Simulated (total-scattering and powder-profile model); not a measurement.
# Ba₄Sb₂O: the same G(r) from short and from long data

Ba₄Sb₂O, tetragonal, space group I4/mmm (No. 139), a = 5.116 Å and c = 17.946 Å. G(r) was computed from the structure for X-rays, with the data cut at Q = 8, 16 and 27 Å⁻¹.

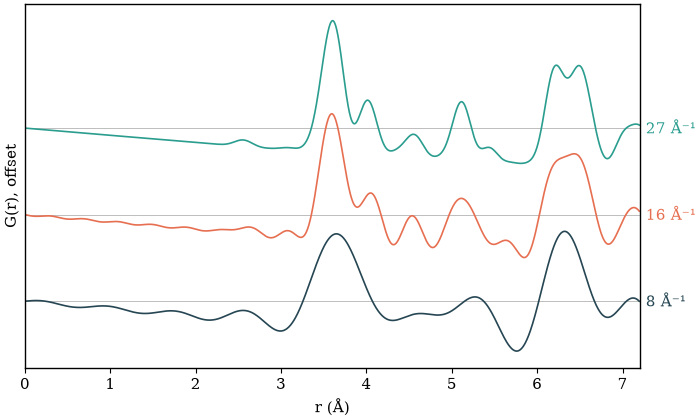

Two distances can be told apart only if they differ by about π/Q_max, which is 0.39 Å at 8 Å⁻¹ and 0.12 Å at 27 Å⁻¹. Thermal motion sets another limit: the pairs at the first distance alone give a peak about 0.24 Å wide, however far the data go. The cut also leaves ripples around every peak, with a period of about 2π/Q_max, 0.79 Å in the lowest curve. They are no distances, though they look like small peaks.
